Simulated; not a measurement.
# TiO2 (Pbcn): O_i (6-fold void), q = 0

Aim: the structure, spin and electronic states of O_i (6-fold void) in TiO2 (Pbcn) with charge 0. The model is a cell of 96 host atoms with 1 O put in.

Main program and level: unnamed code; plane-wave PAW DFT, r2SCAN and PBEsol; relaxation and single points of a defect supercell.

## 1. The starting structure

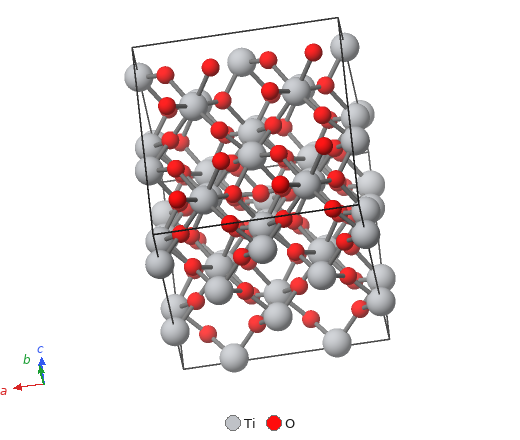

Start, viewed from a free direction; titanium light grey, oxygen red. Some periodic images of atoms are drawn too.

The cell holds 97 atoms: 32 Ti and 65 O. Cell: a = 9.092 Å, b = 11.028 Å, c = 9.789 Å, α = 90.0°, β = 90.0°, γ = 90.0°. It derives from TiO2 (space group Pbcn). Nearest the centre at fractional (0.000, 0.309, 0.375): O97 at 0.00 Å, O57 at 1.97 Å, O12 at 1.97 Å, O55 at 1.97 Å, O6 at 1.97 Å, O65 at 2.04 Å, O8 at 2.04 Å, Ti1 at 2.30 Å.

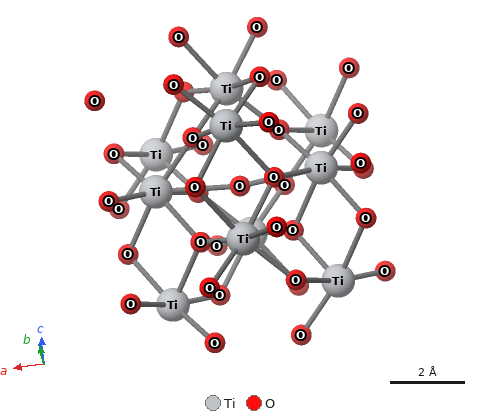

The atoms within 5 Å of the centre. Bonds to atoms that aren't drawn are left out.

Screening for the image-charge correction: ε∞ = (8.12, 6.56, 7.66), ε0 = (96.87, 32.60, 88.34), computed on the host (DFPT, PBEsol, on the r2SCAN cell), and a cell off the functional's own equilibrium shifts the ionic part.

The cell's shortest repeat is 9.1 Å.

The run is spin-polarised, with the moment locked to 2 μB.

## 2. Relaxation, r2SCAN

Random displacements of about 0.05 Å break the site symmetry at the start, so that the relaxation can reach a distorted minimum if there is one. Forces are taken at one point at (¼, ¼, ¼). The moment is locked at 2 μB to get this spin state; other moments, where tried, are runs of their own.

Contents of q0_M2.relax/input.yaml:

```yaml
crystal:
  lattice:
    - [9.09218302, 0.0, 0.0]
    - [0.0, 11.02768453, 0.0]
    - [0.0, 0.0, 9.78927108]
  atoms:
    - { symbol: Ti, position: [0.25, 0.33790859, 0.375] }
    - { symbol: Ti, position: [0.0, 0.41209141, 0.125] }
    - { symbol: Ti, position: [0.25, 0.16209141, 0.125] }
    - { symbol: Ti, position: [0.0, 0.08790859, 0.375] }
    - { symbol: O, position: [0.36443559, 0.30908112, 0.04041709] }
    - { symbol: O, position: [0.11443559, 0.44091888, 0.45958291] }
    - { symbol: O, position: [0.38556441, 0.44091888, 0.29041709] }
    - { symbol: O, position: [0.13556441, 0.30908112, 0.20958291] }
    - { symbol: O, position: [0.36443559, 0.19091888, 0.29041709] }
    - { symbol: O, position: [0.11443559, 0.05908112, 0.20958291] }
[... 1 atom line left out ...]
    - { symbol: O, position: [0.13556441, 0.19091888, 0.45958291] }
[... 1 atom line left out ...]
    - { symbol: Ti, position: [0.0, 0.41209141, 0.625] }
    - { symbol: Ti, position: [0.25, 0.16209141, 0.625] }
[... 1 atom line left out ...]
    - { symbol: O, position: [0.36443559, 0.30908112, 0.54041709] }
    - { symbol: O, position: [0.11443559, 0.44091888, 0.95958291] }
[... 1 atom line left out ...]
    - { symbol: O, position: [0.13556441, 0.30908112, 0.70958291] }
[... 1 atom line left out ...]
    - { symbol: O, position: [0.11443559, 0.05908112, 0.70958291] }
    - { symbol: O, position: [0.38556441, 0.05908112, 0.54041709] }
    - { symbol: O, position: [0.13556441, 0.19091888, 0.95958291] }
[... 3 atom lines left out ...]
    - { symbol: Ti, position: [0.0, 0.58790859, 0.375] }
[... 1 atom line left out ...]
    - { symbol: O, position: [0.11443559, 0.94091888, 0.45958291] }
[... 3 atom lines left out ...]
    - { symbol: O, position: [0.11443559, 0.55908112, 0.20958291] }
[... 1 atom line left out ...]
    - { symbol: O, position: [0.13556441, 0.69091888, 0.45958291] }
[... 9 atom lines left out ...]
    - { symbol: O, position: [0.11443559, 0.55908112, 0.70958291] }
[... 2 atom lines left out ...]
    - { symbol: Ti, position: [0.75, 0.33790859, 0.375] }
[... 1 atom line left out ...]
    - { symbol: Ti, position: [0.75, 0.16209141, 0.125] }
[... 1 atom line left out ...]
    - { symbol: O, position: [0.86443559, 0.30908112, 0.04041709] }
    - { symbol: O, position: [0.61443559, 0.44091888, 0.45958291] }
    - { symbol: O, position: [0.88556441, 0.44091888, 0.29041709] }
    - { symbol: O, position: [0.63556441, 0.30908112, 0.20958291] }
    - { symbol: O, position: [0.86443559, 0.19091888, 0.29041709] }
    - { symbol: O, position: [0.61443559, 0.05908112, 0.20958291] }
    - { symbol: O, position: [0.88556441, 0.05908112, 0.04041709] }
    - { symbol: O, position: [0.63556441, 0.19091888, 0.45958291] }
[... 2 atom lines left out ...]
    - { symbol: Ti, position: [0.75, 0.16209141, 0.625] }
[... 1 atom line left out ...]
    - { symbol: O, position: [0.86443559, 0.30908112, 0.54041709] }
[... 1 atom line left out ...]
    - { symbol: O, position: [0.88556441, 0.44091888, 0.79041709] }
    - { symbol: O, position: [0.63556441, 0.30908112, 0.70958291] }
    - { symbol: O, position: [0.86443559, 0.19091888, 0.79041709] }
[... 1 atom line left out ...]
    - { symbol: O, position: [0.88556441, 0.05908112, 0.54041709] }
[... 7 atom lines left out ...]
    - { symbol: O, position: [0.88556441, 0.94091888, 0.29041709] }
[... 1 atom line left out ...]
    - { symbol: O, position: [0.86443559, 0.69091888, 0.29041709] }
[... 1 atom line left out ...]
    - { symbol: O, position: [0.88556441, 0.55908112, 0.04041709] }
[... 11 atom lines left out ...]
    - { symbol: O, position: [0.88556441, 0.55908112, 0.54041709] }
[... 1 atom line left out ...]
    - { symbol: O, position: [0.0, 0.308589, 0.375] }
  host:
    repeats: [2, 2, 2]
    atoms:
      - { symbol: Ti, position: [0.5, 0.67581718, 0.75] }
      - { symbol: Ti, position: [0.0, 0.82418282, 0.25] }
      # ... 10 more atoms of the perfect host
basis:
  ecutwfc: 500
  xc_grid: 2
hamiltonian:
  xc: r2scan
  pseudopotentials: { kind: paw, paw: { folder: soft_1 } }
kpoints:
  mp_grid: { grid: [1, 1, 1], shift: [0.25, 0.25, 0.25] }
magnetization:
  spin_polarized: true
  initial_magnetization: 2
  spin_locking: { lock_magnetization: hard }
scf:
  occupations: { method: fixed }
  max_iter: 60
output:
  forces: true
  charged_corrections:
    epsilon: [8.12, 6.56, 7.66]
    static_epsilon: [96.87, 32.6, 88.34]
    defect_position: [0.0, 0.308589, 0.375]
relax:
  f_tol: 0.02
  max_steps: 80
  random_displacement: { amplitude: 0.05, seed: 3315 }
checkpoint:
  write: "../q0_M2.relax.run"
  compress: false
  write_wavefunctions: true
  write_every: 100000
```

Command:

```bash
$ dft run input.yaml --threads 32 --pin off --max-ram 56524MiB --backend cuda --events-out ev --progress --plain --runs-dir out --max-vram 78GiB
```

Numbers of over 12 decimals in the logs are rounded to 6 here.

The program printed:

```text
[... repeated set-up lines and file paths are left out, and long positions are rounded to six places ...]
Warning: This run holds its total moment fixed (magnetization.spin_locking.lock_magnetization: hard) and mixes its density by anderson or broyden (scf.mixing.algorithm, typed or taken by auto). [...]
Engine: dft, aarch64-unknown-linux-gnu
Pseudopotentials: kind: paw
Pseudopotential: Ti, paw, valence charge 12, recommended cutoff 500 eV (meta_gga), soft_1/Ti.paw
Pseudopotential: O, paw, valence charge 6, recommended cutoff 500 eV (meta_gga), soft_1/O.paw
Functional definition: r2SCAN
  parameter k0 = 0.174
  parameter k1 = 0.065
  parameter a1 = 4.9479
  exchange = r2scan_x(k0 = k0, k1 = k1, a1 = a1)
  correlation = r2scan_c
[...]
Crystal: 97 atoms, lattice volume = 981.528 Å³
Basis set: ecut = 500 eV, 24899 PW (Γ), exchange–correlation on 144×162×144 points (8 copies of the dense FFT grid, shifted against one another)
Bands: 485, of which v1, the nominal top of the filled ones, is band 387 counted from 1 (386 counted from 0)
Symmetry: 1 space group operations
k-points: 1
Non-local potential: Ti, projectors of the file, l = 0: 3, l = 1: 2, l = 2: 3, l = 3: 1
Non-local potential: O, projectors of the file, l = 0: 2, l = 1: 2, l = 2: 1
PAW form: soft (Blöchl's): semilocal exchange-correlation on the pseudo side does not see the compensation charge
PAW frozen core: Ti, regenerated for the run's functional (the file was generated under x = pbe(κ = 0.804, μ = 0.219515), c = pbe(β = 0.066725))
PAW frozen core: O, regenerated for the run's functional (the file was generated under x = pbe(κ = 0.804, μ = 0.219515), c = pbe(β = 0.066725))
PAW one-centre angular grid: Ti, 590 points (default); XC on 160 Gauss nodes
PAW one-centre angular grid: O, 302 points (default); XC on 160 Gauss nodes
Initial density: superposition of atomic densities (chi_scale 0.1, normalization cell, long waves kept (reshape's long-wave potential 0.26 eV rms))
Starting moments: Σ|m| = 2 μB on 97 of 97 sites
Initial wavefunctions: pseudopotential atomic-orbital guess
[...]
Functional: x = r2scan, c = r2scan; τ floored in thin density (d = 2e-4 eV/Å³)
SCF iter   1: F=—  HF=-117242.043994 eV  |F-HF|=—  |Δ(HF+E_count)|=         —  Δρ=5.26e-2 (↑5.16e-2 ↓5.26e-2)  dr2=1.85e2  dr2_τ=3.26e0  dr2_m=1.37e-1  M=2.000 μB ∫|m|=2.037 μB  β_m=1.20  ethr=3.10e-3  ⟨swp⟩=3.0  Hψ=2652  notcnv=0  defer=160
preconditioner: auto → Resta (q_TF=auto, 2.622 Å⁻¹)  ε∞=7.2  [insulator: Δε(μ)=0.039 eV  Ē_g=10.842 eV  n_scr=286 (ndim 8)  ℏωp=27.0 eV  f_vac=0.000  ε∞_Penn≈7.2]
spin=Collinear: Resta preconditioning applied to the charge; magnetization (m = ρ↑ − ρ↓) channel mixes plain (no charge-response kernel on spin).
SCF iter   2: F=—  HF=-117236.219990 eV  |F-HF|=—  |Δ(HF+E_count)|=    5.82e0  Δρ=3.84e-2 (↑3.84e-2 ↓2.77e-2)  dr2=3.35e1  dr2_τ=1.35e0  dr2_m=1.33e0  M=2.000 μB ∫|m|=2.285 μB  β_m=1.20  ethr=3.10e-3  ⟨swp⟩=3.5  Hψ=1966  notcnv=0  defer=179  κ⁻¹=1.0e0(r=1)
[...]
SCF iter  15: F=-117239.015354 eV  HF=-117239.015353 eV  |F-HF|=1.09e-6  |Δ(HF+E_count)|=   5.61e-6  Δρ=1.35e-5 (↑1.30e-5 ↓1.35e-5)  dr2=4.11e-6  dr2_τ=8.92e-8  dr2_m=4.58e-8  M=2.000 μB ∫|m|=2.498 μB  ethr=1.29e-9  ⟨swp⟩=4.0  Hψ=2657  notcnv=0
SCF 1 converged in 15 iterations: F = -117239.015354 eV  dr2 = 4.11e-6
  greatest PAW one-centre occupation: 1.000 electrons in one spin orbital (limit 2), on the Ti atom at site 24 (counted from 0), in its partial waves of l = 1
relax step   1: F+E_penalty+E_count = -117239.01535441 eV  Δ(F+E_penalty+E_count) = +0.000e0 eV  max|allowed force component| = 3.310e0 eV/Å  Δτ_max = 0.0000 Å  (15 SCF iters, dr2 threshold 1.00e-5 eV, accepted)
[... the SCF cycles and remarks between the steps are left out from here to the last step ...]
relax step   6: F+E_penalty+E_count = -117243.29241191 eV  Δ(F+E_penalty+E_count) = -4.555e-2 eV  max|allowed force component| = 4.077e-1 eV/Å  Δτ_max = 0.1950 Å  (9 SCF iters, dr2 threshold 2.08e-5 eV, accepted)
relax step  11: F+E_penalty+E_count = -117243.44316674 eV  Δ(F+E_penalty+E_count) = +1.316e-2 eV  max|allowed force component| = 6.460e-1 eV/Å  Δτ_max = 0.2000 Å  (8 SCF iters, dr2 threshold 1.00e-4 eV, rejected (line search))
relax step  16: F+E_penalty+E_count = -117243.51363075 eV  Δ(F+E_penalty+E_count) = +4.509e-3 eV  max|allowed force component| = 3.677e-1 eV/Å  Δτ_max = 0.1982 Å  (10 SCF iters, dr2 threshold 1.29e-5 eV, rejected (line search))
relax step  21: F+E_penalty+E_count = -117243.61029400 eV  Δ(F+E_penalty+E_count) = -4.879e-2 eV  max|allowed force component| = 2.510e-1 eV/Å  Δτ_max = 0.0975 Å  (13 SCF iters, accepted)
[...]
SCF 24 converged in 7 iterations: F = -117243.646489 eV  dr2 = 4.10e-5
[...]
relax step  26: F+E_penalty+E_count = -117243.65173252 eV  Δ(F+E_penalty+E_count) = -3.973e-3 eV  max|allowed force component| = 2.434e-2 eV/Å  Δτ_max = 0.0299 Å  (9 SCF iters, dr2 threshold 9.90e-7 eV, accepted)
[...]
SCF 29 converged in 2 iterations: F = -117243.652206 eV  dr2 = 5.00e-8
[...]
- { symbol: Ti, position: [0.001274, 0.586322, 0.875877] }
    - { symbol: O, position: [0.365524, 0.808847, 0.541085] }
    - { symbol: O, position: [0.115092, 0.940889, 0.960904] }
    - { symbol: O, position: [0.385965, 0.939949, 0.790610] }
    - { symbol: O, position: [0.136369, 0.808808, 0.711054] }
    - { symbol: O, position: [0.365172, 0.690826, 0.791836] }
    - { symbol: O, position: [0.116212, 0.558490, 0.711066] }
    - { symbol: O, position: [0.386801, 0.559340, 0.541591] }
    - { symbol: O, position: [0.135443, 0.690249, 0.961053] }
    - { symbol: Ti, position: [0.750213, 0.336421, 0.375641] }
    - { symbol: Ti, position: [0.500935, 0.411989, 0.125289] }
    - { symbol: Ti, position: [0.743066, 0.158380, 0.118680] }
    - { symbol: Ti, position: [0.500319, 0.087024, 0.377370] }
    - { symbol: O, position: [0.862633, 0.307180, 0.040560] }
    - { symbol: O, position: [0.616779, 0.439904, 0.460565] }
    - { symbol: O, position: [0.861332, 0.466884, 0.290133] }
    - { symbol: O, position: [0.637706, 0.308720, 0.209489] }
    - { symbol: O, position: [0.838517, 0.166765, 0.297207] }
    - { symbol: O, position: [0.609021, 0.057017, 0.207388] }
    - { symbol: O, position: [0.885204, 0.057882, 0.040435] }
    - { symbol: O, position: [0.631270, 0.192296, 0.464142] }
    - { symbol: Ti, position: [0.751404, 0.338795, 0.874949] }
    - { symbol: Ti, position: [0.500804, 0.411810, 0.626107] }
    - { symbol: Ti, position: [0.749832, 0.161970, 0.626746] }
    - { symbol: Ti, position: [0.497524, 0.086082, 0.873002] }
    - { symbol: O, position: [0.864832, 0.308689, 0.541028] }
    - { symbol: O, position: [0.616066, 0.441752, 0.960554] }
    - { symbol: O, position: [0.886092, 0.440746, 0.789946] }
    - { symbol: O, position: [0.636275, 0.308959, 0.710578] }
    - { symbol: O, position: [0.865031, 0.190947, 0.791566] }
    - { symbol: O, position: [0.615274, 0.057670, 0.710019] }
    - { symbol: O, position: [0.886759, 0.058943, 0.543786] }
    - { symbol: O, position: [0.633706, 0.189981, 0.956761] }
    - { symbol: Ti, position: [0.751106, 0.837937, 0.375870] }
    - { symbol: Ti, position: [0.500350, 0.910518, 0.125839] }
    - { symbol: Ti, position: [0.750252, 0.661165, 0.126505] }
    - { symbol: Ti, position: [0.500155, 0.587893, 0.376002] }
    - { symbol: O, position: [0.865468, 0.808282, 0.041247] }
    - { symbol: O, position: [0.614647, 0.941303, 0.460107] }
    - { symbol: O, position: [0.887678, 0.938765, 0.291446] }
    - { symbol: O, position: [0.635566, 0.808550, 0.210657] }
    - { symbol: O, position: [0.866249, 0.697289, 0.290544] }
    - { symbol: O, position: [0.611431, 0.561597, 0.208704] }
    - { symbol: O, position: [0.885839, 0.557363, 0.040870] }
    - { symbol: O, position: [0.636954, 0.690400, 0.460539] }
    - { symbol: Ti, position: [0.750420, 0.837013, 0.876160] }
    - { symbol: Ti, position: [0.501015, 0.911313, 0.625209] }
    - { symbol: Ti, position: [0.750142, 0.662003, 0.626868] }
    - { symbol: Ti, position: [0.500326, 0.587046, 0.876347] }
    - { symbol: O, position: [0.864992, 0.809243, 0.541815] }
    - { symbol: O, position: [0.615092, 0.939423, 0.960398] }
    - { symbol: O, position: [0.886317, 0.940270, 0.791667] }
    - { symbol: O, position: [0.636354, 0.808243, 0.710558] }
    - { symbol: O, position: [0.865043, 0.690138, 0.792165] }
    - { symbol: O, position: [0.614859, 0.558788, 0.711064] }
    - { symbol: O, position: [0.887979, 0.560617, 0.543526] }
    - { symbol: O, position: [0.636297, 0.690371, 0.961386] }
    - { symbol: O, position: [-0.023627, 0.306185, 0.289401] }
```

Wall time 42 s (1 × NVIDIA GB200 with 32 threads of Arm Neoverse V2, shared host); peak memory 2.9 GiB; 2.4 min of CPU time.

Step by step (22 of 28):

```csv
step,energy less that of the first step (eV),largest force component (eV/Å)
1,0.0000,3.3100
2,-3.2205,1.1529
4,-4.1162,0.4952
5,-4.2315,0.3361
6,-4.2771,0.4077
7,-4.3187,0.2547
9,-4.4283,0.3150
10,-4.4410,0.4141
11,-4.4278,0.6460
13,-4.4933,0.1067
14,-4.4971,0.1133
15,-4.5028,0.1135
16,-4.4983,0.3677
18,-4.5404,0.1990
19,-4.5462,0.4902
20,-4.4378,0.6661
22,-4.6089,0.2300
23,-4.6111,0.2874
24,-4.6311,0.1101
25,-4.6324,0.0821
27,-4.6364,0.0322
28,-4.6369,0.0097
```

Relaxation steps 11, 16, 20 were tried and not accepted.

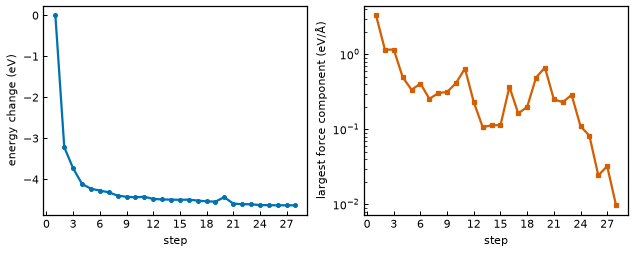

Energy and largest force along the relaxation.

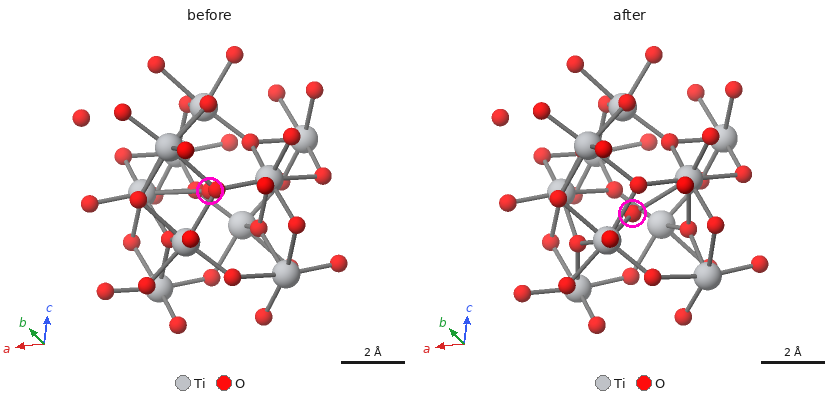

Before and after: the atoms that start within 5 Å of the centre. O97, which moves most, is ringed if it is among them. Bonds to atoms that aren't drawn are left out.

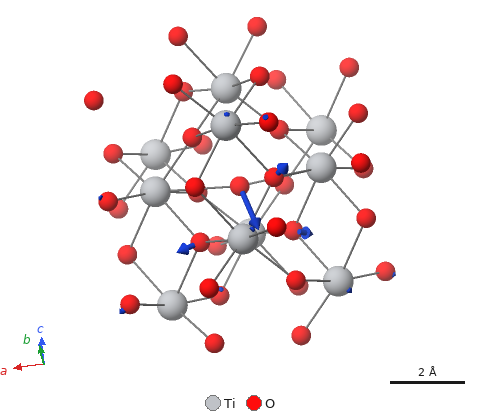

Displacements in the relaxation from the typed sites near the centre, exaggerated, the mean shift taken out; the longest in the cell stands for 0.86 Å. Bonds to atoms that aren't drawn are left out.

The atoms that moved most (Å, from the sites as typed, ahead of the random displacement, the mean shift of all atoms taken out):

```csv
atom,dx,dy,dz,length
O97,-0.215,-0.025,-0.836,0.863
O8,0.321,0.115,-0.182,0.387
O55,-0.220,0.288,-0.001,0.363
O57,-0.235,-0.265,0.069,0.361
O5,0.090,-0.023,-0.057,0.109
Ti51,-0.063,-0.039,-0.060,0.095
Ti2,-0.060,0.008,0.052,0.080
O81,0.017,0.072,0.003,0.074
```

The largest force component ends at 0.0097 eV/Å, within the tolerance of 0.02 eV/Å. The energy fell by 4.64 eV, counted from the randomly displaced start.

Neighbours of O97 at the end:

```csv
atom,distance (Å)
Ti2,1.958
O57,1.985
O8,2.020
O55,2.058
Ti49,2.248
O6,2.576
O12,2.589
Ti4,2.602
O53,2.646
Ti1,2.662
```

[end of part 1 of 2]

[Logs are printed without paths, hosts, clocks, repeated set-up lines and the standing remarks that a program may print on its own settings, such as how far it seeks lower states.]

[Hosts, paths, dates, database ids (printed as entryN), source tags and the programs' standing remarks are cut or masked in the printed files.]

[A defect's name tells the site on which it was built; relaxed atoms can leave that site.]

[For some hosts the program warned that the k-mesh of the response run may be too coarse for force constants and the static dielectric constant; such warnings are not shown here.]
